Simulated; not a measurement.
# C: what the fields show

Input file:

```
crystal:
  lattice:
    - [2.5221, 0.0, 0.0]
    - [-1.26105, 2.1842026709, 0.0]
    - [0.0, 0.0, 4.1186]
  atoms:
    - { symbol: C, position: [0.6666666667, 0.3333333333, 0.9375] }
    - { symbol: C, position: [0.3333333333, 0.6666666667, 0.4375] }
    - { symbol: C, position: [0.6666666667, 0.3333333333, 0.5625] }
    - { symbol: C, position: [0.3333333333, 0.6666666667, 0.0625] }
hamiltonian:
  xc: pbe
  pseudopotentials: { kind: nc, accuracy: stringent }
kpoints:
  mp_grid: { grid: [12, 12, 7] }
scf:
  occupations: { method: fermi_dirac, width: 0.05 }
output:
  forces: true
  stress: true
  eigenvalues: true
  write_density: true
  write_potential: true
  elf: true
  volumetric_format: npy
relax:
  f_tol: 0.01
  max_steps: 40
  cell: { stress_tol: 0.05 }
```

Command:

```sh
dft run input.yaml --threads 2 --pin off --max-ram 5632MiB --backend cpu --events-out ev --progress --plain --runs-dir out
```

Below, planes, directions and counts refer to the conventional cell (a = 2.51 Å, b = 2.51 Å, c = 4.18 Å, α = 90.00°, β = 90.00°, γ = 120.00°).

The fields are those of the run's last geometry, not of the input's.

Space group P6₃/mmc.

Computed with Kohn-Sham DFT of a periodic cell, PBE, PseudoDojo stringent.

The density is the valence pseudo-density of a pseudopotential calculation; it isn't the true density close to the nuclei.

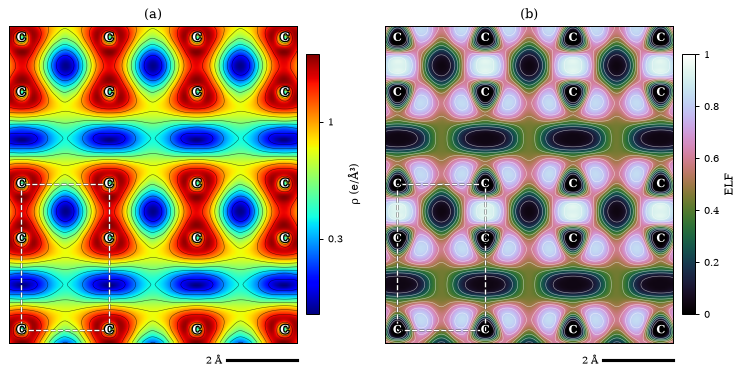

Figure 1. (a) valence electron density; (b) electron localisation function on the (010) plane of the conventional cell.

### Read the bonding off the picture.

The plane passes through C nuclei. Atoms just off the plane (C, 0.7 Å away) can leave unmarked features too. C–C (1.57 Å): the density is about 1.6 e/Å³ at the midpoint; the ELF peaks at about 0.95 between the atoms (a shared electron pair). Between the atoms the lowest density in this plane is 0.14 e/Å³.

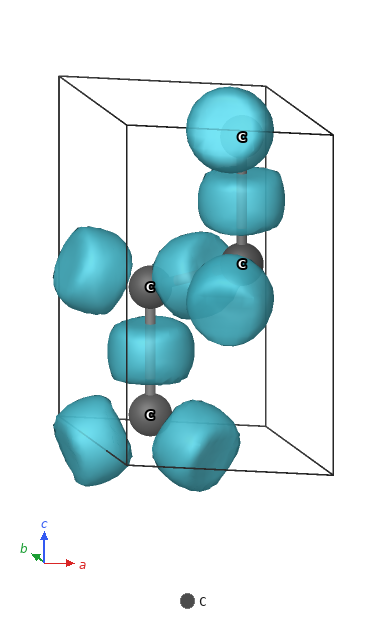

Figure 2. Isosurface of the ELF at 0.7 (cyan), seen slightly off an axis. Only the valence region is drawn (cores and ρ < 0.01 e/Å³ removed). Sticks mark near contacts.

### Where are the electrons localised?

The ELF exceeds this value in eight regions between bonded C–C atoms (shared pairs), counted in one cell of 4 atoms. Any copies at cell faces, edges or corners count once. Profiles from the grid: C–C (1.54 Å): the ELF peaks at about 0.95 between the atoms: a covalent bond.

### Does the calculation make it a metal, or give it a gap?

It is gapped, with a Kohn–Sham gap of 3.4 eV on the k-point mesh, an upper bound to the gap of this method.

Run time: the PBE cell relaxation behind this (4 atoms in its input) took 15 s of wall time on 2 threads of Arm Neoverse V2, with a peak memory of 0.28 GiB. The host was shared with other jobs. The program was a development build.
